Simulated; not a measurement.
Single-point calculation, with input and output: BN

- system: BN (P6₃/mmc, 4 atoms in the cell)
- method: DFT, LDA, all-electron LAPW, scalar-relativistic; levels at fixed fractional wave vectors of a strained or displaced cell, no spin polarisation

The structure derives from an entry of the Crystallography Open Database. It belongs to a series of runs on one base structure; here: film at in-plane strain +0.01. Figures and captions count atoms from 1; the log counts them from 0 in places.

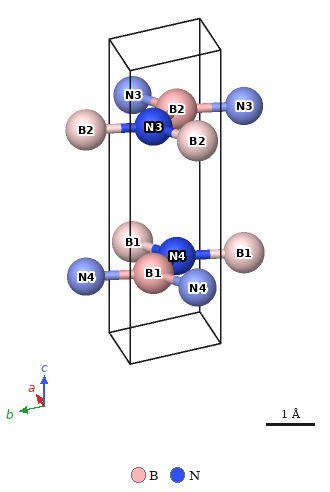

**Figure 1.** The input geometry (ball-and-stick view of the cell of the calculation, seen at an oblique angle; neighbours outside the cell are drawn fainter; atoms are numbered from 1 in the order of the input). Near neighbours in the crystal (not all of them lie inside the picture): B has 3 N at 1.45 Å; N has 3 B at 1.45 Å.

### The input
```yaml
crystal:
  lattice:
    - [2.513830134, 0.0, 0.0]
    - [-1.256915067, 2.17704075684, 0.0]
    - [0.0, 0.0, 6.46645028036]
  atoms:
    - { symbol: B, position: [0.333333333333, 0.666666666667, 0.25] }
    - { symbol: B, position: [0.666666666667, 0.333333333333, 0.75] }
    - { symbol: "N", position: [0.333333333333, 0.666666666667, 0.75] }
    - { symbol: "N", position: [0.666666666667, 0.333333333333, 0.25] }
kpoints:
  mp_grid: { grid: [10, 10, 4] }
scf:
  occupations: { method: fixed }
  convergence: { dr2_threshold: 1.0e-10 }
hamiltonian:
  xc: lda
  pseudopotentials: { kind: all_electron, lapw: { basis_error: 0.0005 } }
output:
  forces: true
  stress: true
  eigenstates:
    kpoints:
      - [0.0, 0.0, 0.0]
      - [0.5, -0.5, 0.0]
      - [0.0, 0.5, 0.0]
      - [0.5, 0.0, 0.0]
      - [-0.625, 0.3125, 0.0]
      - [-0.3125, -0.3125, 0.0]
      - [-0.3125, 0.625, 0.0]
      - [0.0, 0.0, -0.5]
      - [-0.5, 0.0, -0.5]
      - [-0.5, 0.5, -0.5]
      - [0.0, -0.5, -0.5]
  eigenvalues: true
```

Launched with:
```bash
dft run input.yaml --threads 1 --pin off --max-ram 3072MiB --backend cpu --events-out ev --progress --plain --runs-dir out
```

### What the program printed
```
LAPW: plane waves up to 12.222 Å⁻¹, error target 5.0e-4 eV per atom; small_component_spin mean_spin; B in spheres of 0.688 Å, 5 of its electrons in bands, Dirac shells []; N in spheres of 0.763 Å, 7 of its electrons in bands, Dirac shells [] (how accurate: hamiltonian.pseudopotentials.lapw.basis_error, Limitations)
Engine: dft, x86_64-unknown-linux-gnu
Pseudopotentials: kind: all_electron
Pseudopotential: B, LAPW, valence charge 5, lapw/all_electron/scalar/gaussian/B, Koelling and Harmon's equation, gaussian nucleus
Pseudopotential: N, LAPW, valence charge 7, lapw/all_electron/scalar/gaussian/N, Koelling and Harmon's equation, gaussian nucleus
Functional definition: SPW92
  exchange = slater_x
  correlation = pw_c
davidson cushion auto → on  (no smearing: the cushion is to keep the highest requested band from converging to the state above it; pin scf.eigensolver.cushion to override)
Crystal: 4 atoms, lattice volume = 35.389 Å³
Basis set: ecut = 569.0928271096205 eV, 1081 PW (Γ), exchange–correlation at level 2
Bands: 16, of which v1, the nominal top of the filled ones, is band 12 counted from 1 (11 counted from 0)
Symmetry: 24 space group operations
Space group: P63/mmc (ITA 194), of the structure as read, at distance tolerance 3.3e-5 Å
k-points: 42 of 400
Non-local potential: B, projectors of the file, none
Non-local potential: N, projectors of the file, none
Initial density: superposition of atomic densities (chi_scale 0.1, normalization cell, long waves kept (reshape's long-wave potential 0.00 eV rms))
Initial wavefunctions: plane waves of lowest kinetic energy (no species holds an atomic orbital)
Functional: x = slater, c = lda
iter 1 solved again at ethr=3.53e-2 eV; its pass at ethr=1.00e-1 eV (dr2=8.47e0 eV) is discarded
SCF iter   1: F=—  HF=-4309.329071 eV  |F-HF|=—  |Δ(HF+E_count)|=         —  Δρ=1.56e-1  dr2=8.48e0  ethr=3.53e-2  ⟨swp⟩=2.1  Hψ=4813  notcnv=0
preconditioner: auto → none  [insulator: Δε(μ)=6.046 eV  Ē_g=17.053 eV  n_scr=4 (ndim 8)  ℏωp=25.0 eV  f_vac=0.000  ε∞_Penn≈3.1]
iter 2 solved again at ethr=3.29e-3 eV; its pass at ethr=3.53e-2 eV (dr2=7.90e-1 eV) is discarded
SCF iter   2: F=—  HF=-4306.082162 eV  |F-HF|=—  |Δ(HF+E_count)|=    3.25e0  Δρ=6.09e-2  dr2=7.93e-1  ethr=3.29e-3  ⟨swp⟩=2.1  Hψ=3664  notcnv=0  defer=1
SCF iter   3: F=—  HF=-4305.683623 eV  |F-HF|=—  |Δ(HF+E_count)|=   3.99e-1  Δρ=2.30e-2  dr2=1.25e-1  ethr=3.29e-3  ⟨swp⟩=3.0  Hψ=2007  notcnv=0
SCF iter   4: F=—  HF=-4305.640355 eV  |F-HF|=—  |Δ(HF+E_count)|=         —  Δρ=4.81e-3  dr2=4.06e-3  ethr=5.19e-4  ⟨swp⟩=3.0  Hψ=2084  notcnv=0
the basis was enlarged: its passes take 56.0 KiB over the memory plan, 1 of 1 planned eigensolver slots
SCF iter   5: F=—  HF=-4305.639508 eV  |F-HF|=—  |Δ(HF+E_count)|=   8.47e-4  Δρ=5.18e-4  dr2=3.91e-5  ethr=1.69e-5  ⟨swp⟩=3.0  Hψ=1815  notcnv=0
SCF iter   6: F=—  HF=-4305.639508 eV  |F-HF|=—  |Δ(HF+E_count)|=   7.28e-7  Δρ=3.90e-5  dr2=1.84e-7  ethr=1.63e-7  ⟨swp⟩=3.4  Hψ=1969  notcnv=0  defer=4
SCF iter   7: F=—  HF=-4305.639508 eV  |F-HF|=—  |Δ(HF+E_count)|=   2.63e-8  Δρ=2.64e-6  dr2=2.62e-9  ethr=7.66e-10  ⟨swp⟩=3.3  Hψ=1998  notcnv=0
SCF iter   8: F=-4305.639508 eV  HF=-4305.639508 eV  |F-HF|=8.19e-12  |Δ(HF+E_count)|=  7.37e-10  Δρ=1.23e-7  dr2=3.02e-12  ethr=1.09e-11  ⟨swp⟩=3.3  Hψ=2202  notcnv=0
SCF 1 converged in 8 iterations: F = -4305.639508 eV  dr2 = 3.02e-12
```

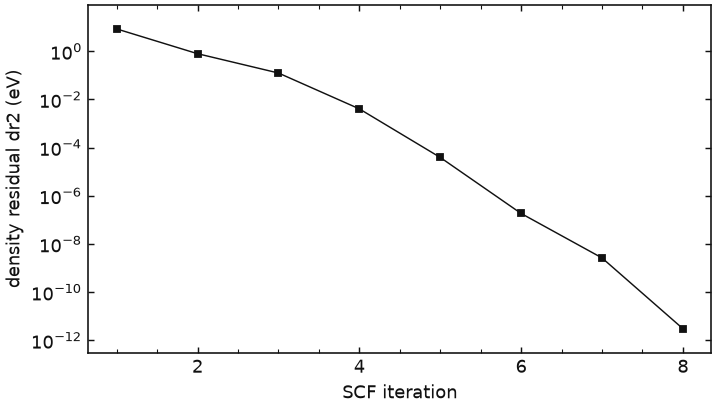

**Figure 2.** Convergence of the self-consistent field: density residual dr2 against the SCF iteration. The residual falls at every step.

```
NSCF: frozen V_eff on 11 k-points
SCF converged after 8 iterations
Free energy (F): -4305.639508 eV
Harris-Foulkes:  -4305.639508 eV  (|F-HF|=8.19e-12)
Internal energy: -4305.639508 eV  (E = F + TS)
E sigma→0 (E₀):  -4305.639508 eV
Fermi energy:    4.925949 eV
--- Per-component energies (eV) ---
  E_band       = -2158.205047
  E_kinetic    = 4277.016502
  E_xc         = -564.096863
  E_electrostatic = -8018.559147  (all electrons and nuclei)
  E_smearing   = -0.000000  (= −TS)
  E_closure    = 0.000000  (closes the sum)
  E_atoms      = -4267.027354  (free atoms, spherical and without spin; not in F)
  Σ components = -4305.639508   (vs F -4305.639508, Δ=0.00e0)
  Basis errors (estimates in eV, not in F): energy 2.9e-4 per atom: plane waves 2.8e-4 (1.8e-4 summed), levels above the bands 0.0e0, relativity 1.1e-8, radial functions 1.3e-5, core shells 0.0e0; eigenvalues (radial functions only) 2.0e-6; not estimated: angular momenta, meshes, grids; target (lapw.basis_error) 5.0e-4; muffin-tin radii B 0.688 Å, N 0.763 Å
--- Forces (eV/Å), atoms counted from 1 ---
  atom   1  B      0.00000000    -0.00000000     0.00000000
  atom   2  B     -0.00000000     0.00000000     0.00000000
  atom   3  N      0.00000000    -0.00000000     0.00000000
  atom   4  N      0.00000000     0.00000000     0.00000000
  max |Σ_I F_I| component: 3.70e-17 eV/Å
--- Stress (GPa, compression-positive) ---
      -10.680473       0.000000       0.000000
        0.000000     -10.680473       0.000000
        0.000000       0.000000       0.059167
  P = ⅓ Tr σ = -7.1006 GPa (-71.006 kbar)
--- Band table (eV; the first three rows and the last of 42) ---
  k-point 0: bands = ["-366.1698", "-366.1698", "-164.7084", "-164.7084", "-12.6899", "-12.3061", "-1.5262", "0.9842", "3.5091", "3.5091", "3.5591", "3.5591", "10.0079", "15.1760", "16.1931", "16.1931"]
  k-point 1: bands = ["-366.1698", "-366.1698", "-164.7084", "-164.7084", "-12.6375", "-12.3665", "-1.2247", "0.5188", "3.5164", "3.5164", "3.5517", "3.5517", "10.7794", "14.3528", "16.2157", "16.2157"]
  k-point 2: bands = ["-366.1698", "-366.1698", "-164.7084", "-164.7084", "-12.5060", "-12.5060", "-0.4280", "-0.4280", "3.5340", "3.5340", "3.5340", "3.5340", "12.5516", "12.5516", "16.2711", "16.2711"]
  k-point 41: bands = ["-366.1698", "-366.1698", "-164.7083", "-164.7083", "-8.9464", "-8.9464", "-3.0712", "-3.0712", "-1.8713", "-1.8713", "4.6675", "4.6675", "9.4770", "9.4770", "16.5788", "16.5788"]
```

### Results in brief

| quantity | value |
| --- | --- |
| outcome | converged |
| space group (tolerance 0.01 Å) | P6₃/mmc (194) |
| electrons in bands (core shells apart) | 24 |
| free energy | −4305.6395 eV |
| Fermi energy | 4.926 eV |
| gap on the k-point mesh | 3.97 eV |
| pressure | −7.10 GPa |
| largest force (length of the vector) | under 0.001 eV/Å |
| hardware | 1 thread of Intel Xeon (Granite Rapids), 64 GiB of memory available, shared host |
| wall time | 9 s |
| peak memory | 0.44 GiB |
